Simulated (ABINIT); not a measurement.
**BaF2 (Fm-3m): refractive index against wavelength**

The refractive index of BaF2 (Fm-3m) below the direct gap (6.90 eV on the mesh) is read from one computed spectrum, n = √(Re ε).

The structure is cubic, space group Fm-3m (No. 225). Conventional cell: a = 6.200 Å, b = 6.200 Å, c = 6.200 Å, α = 90.00°, β = 90.00°, γ = 90.00°. Around Ba on site a lie 8 F at 2.68 Å. Around F on site c lie 4 Ba at 2.68 Å.

Method: ABINIT 10.8.3, PBE, independent particles, k-mesh 9×9×9, Lorentzian half width 0.05 eV.

Launch of the response step: `optic optic.abi`. The run took 77 s, its band step included, on 4 threads of Arm Neoverse V1 (shared host).

| wavelength (nm) | photon energy E (eV) | n |
| --- | --- | --- |
| 633 | 1.959 | 1.5780 |
| 532 | 2.331 | 1.5834 |
| 450 | 2.755 | 1.5908 |
| 405 | 3.061 | 1.5972 |
| 365 | 3.397 | 1.6052 |
| 308 | 4.025 | ? |
| 266 | 4.661 | 1.6484 |

In the single-oscillator model n² − 1 = E₀E_d/(E₀² − E²), so 1/(n² − 1) = E₀/E_d − E²/(E₀E_d) is linear in E².

Working, on the rows shown:

| x = E² (eV²) | y = 1/(n² − 1) |
| --- | --- |
| 3.83641 | 0.671103 |
| 5.43137 | 0.663502 |
| 7.59115 | 0.65332 |
| 9.37179 | 0.644725 |
| 11.5384 | 0.634249 |
| 21.7255 | 0.582336 |

Means: x̄ = 9.9158, ȳ = 0.64154. Σ(x − x̄)(y − ȳ) = -1.018, Σ(x − x̄)² = 204.9. Slope = -1.018 / 204.9 = -0.004971; intercept = ȳ − slope · x̄ = 0.69083. Turned back into n, the line misses the rows shown by at most 0.0006.

Task: What does the fit predict for the withheld row, and how well does it do?

Result: At x = 16.204 the line gives y = 0.61028, that is 1.6244. The run gave 1.6238, so the interpolation is off by 0.00057, 0.8 % of the range in the table.

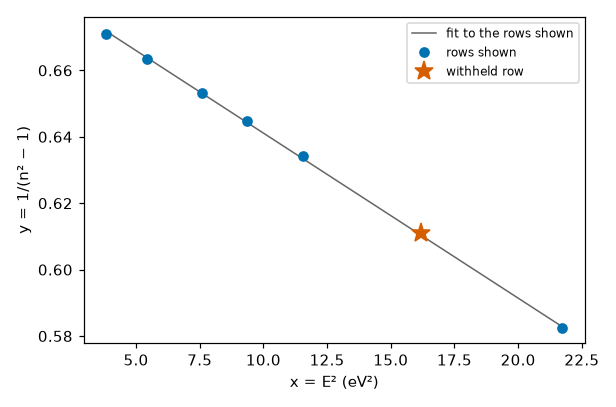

Refitted with all rows, the slope is -0.004955 and the intercept 0.69076. These give E₀ = √(intercept/−slope) = 11.81 eV and E_d = E₀/intercept = 17.1 eV; E₀ is 1.7 times the direct gap. The electronic limit at long wavelengths, without lattice vibrations, is n = √(1 + 1/intercept) = 1.565. Excitons are left out and so are local fields; PBE gaps are as a rule too small. The values come from a sum over the points of one k-mesh and carry its error, which grows as the direct gap shrinks. Spin-orbit coupling is left out.
